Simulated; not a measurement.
# Which axis? Three views of NbPO₅

NbPO₅, tetragonal, space group P4/nmm (No. 129), a = 6.448 Å and c = 4.073 Å. Cell and atoms were relaxed with PBEsol.

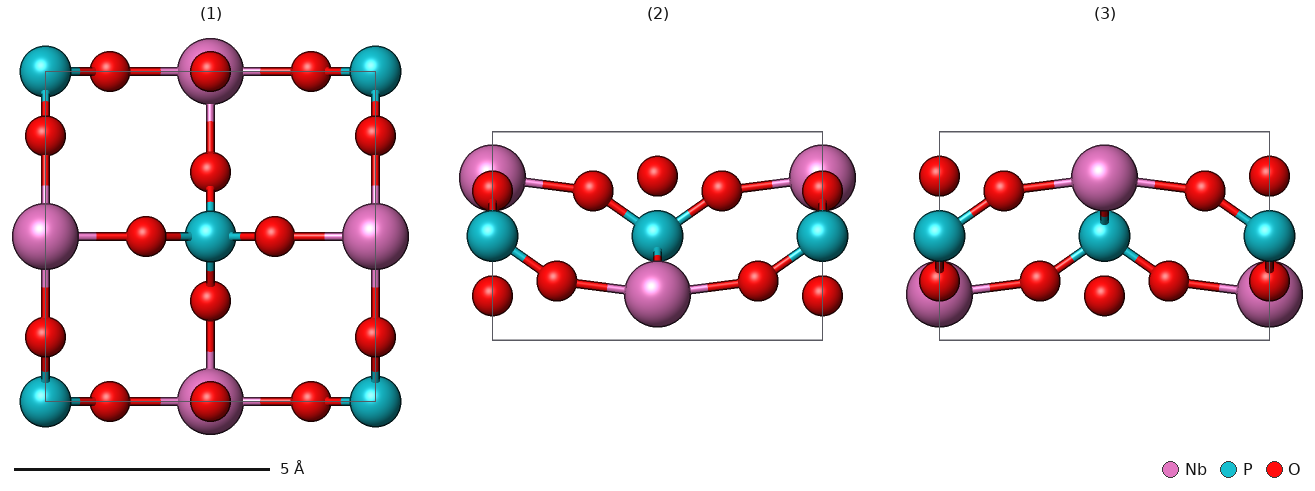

## Read from the plot

1. Which panel looks down c?

## Answers

1. Panel (1). Down c the outline of a tetragonal cell is a square, 6.45 Å on a side. The other two show rectangles of 6.45 by 4.07 Å.

Atoms that lie behind one another merge in such a view: the 25 balls drawn show at 16 places down a, 16 places down b and 21 places down c.

Whether NbPO₅ takes this structure at room conditions isn't tested here.

Cost of the run (cell relaxation, PBEsol, NbPO5, 14 atoms, k-mesh 5×5×7, cutoff 420 eV): 81 s of wall time on 2 threads of Arm Neoverse V2, shared host.
